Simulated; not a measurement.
# V_F in LiF by PBEsol and r²SCAN

An F vacancy (V_F) in LiF (Fm3̄m), in a supercell of 54 atoms, run with PBEsol and with r²SCAN, both on PBEsol geometries, the first with 2 × 2 × 2 k-points, the second with 1 × 1 × 1 k-points. Chemical potentials are those of the pure elements in each functional. For F this is the F-rich limit, where the defect costs the most; other conditions shift all charge states alike. Each panel has its own valence edge at zero. The table lists the levels that lie inside the gap in both.

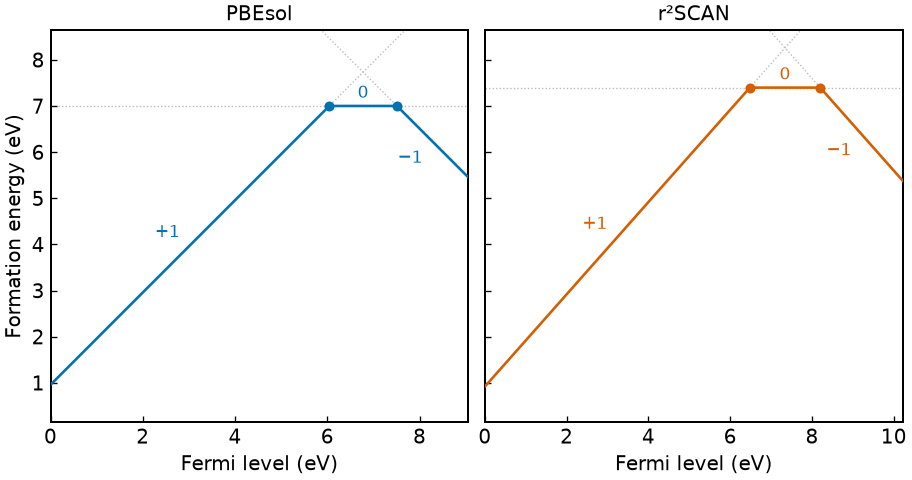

| level above the valence edge (eV) | PBEsol | r²SCAN |
| --- | --- | --- |
| ε(+1/0) | 6.04 | 6.48 |
| ε(0/−1) | 7.51 | 8.20 |
| gap | 9.06 | 10.22 |

The gap opens from 9.06 eV in PBEsol to 10.22 eV in r²SCAN. Through the gap the lowest state goes +1 → 0 → −1 in both. Of the levels inside both gaps, counted from each one's valence edge, ε(0/−1) moves the most, up by 0.69 eV. Under these conditions the neutral defect costs 7.00 eV in PBEsol and 7.40 eV in r²SCAN. The k-points differ too, so differences of a tenth of an eV needn't come from the functional. Charge states from +1 to −1 were run. Dotted lines continue the other charge states.

Unless a measurement is named, the values are calculated.

Wall times in the study that this comes from, which may hold more runs than are used here, all on 4 threads of Arm Neoverse V1, shared host:

| run | level | formula | atoms | charge | k-mesh | cutoff | runs | wall time |
| --- | --- | --- | --- | --- | --- | --- | --- | --- |
| relaxation of atoms | PBEsol | Li27F26 | 53 | -1 to +1 | 1×1×1 | 420 eV | 2 | 15 to 17 s each |
| relaxation of atoms | PBEsol, spin-polarised | Li27F26 | 53 | 0 | 1×1×1 | 420 eV | 1 | 30 s |
| SCF and bands | PBEsol | LiF | 2 | 0 | 3×3×3 to 6×6×6 | 420 eV | 2 | 0.59 to 0.69 s each |
| SCF, from a saved state | PBEsol | Li27F26 | 53 | -1 to +1 | 2×2×2 | 420 eV | 2 | 31 s each |
| SCF, from a saved state | PBEsol, spin-polarised | Li27F26 | 53 | 0 | 2×2×2 | 420 eV | 2 | 49 to 51 s each |
| SCF and fields at the nuclei, from a saved state | PBEsol, spin-polarised | Li27F26 | 53 | 0 | 2×2×2 | 420 eV | 1 | 70 s |
| place-levels (post-processing) | PBEsol | Li27F26 | 53 | 0 | – | – | 1 | 0.32 s |
| SCF | r2SCAN | Li27F26 | 53 | -1 to +1 | 1×1×1 | 500 eV | 2 | 12 s each |
| SCF | r2SCAN, spin-polarised | Li27F26 | 53 | 0 | 1×1×1 | 500 eV | 1 | 36 s |
| SCF | r2SCAN | LiF | 54 | 0 | 1×1×1 | 500 eV | 1 | 11 s |
| SCF and bands | r2SCAN | LiF | 2 | 0 | 12×12×12 | 500 eV | 1 | 1.3 s |
| place-levels (post-processing) | r2SCAN | Li27F26 | 53 | 0 | – | – | 1 | 0.22 s |

Each time is that of one step. Some steps read the files of earlier runs, which need not all be listed here.
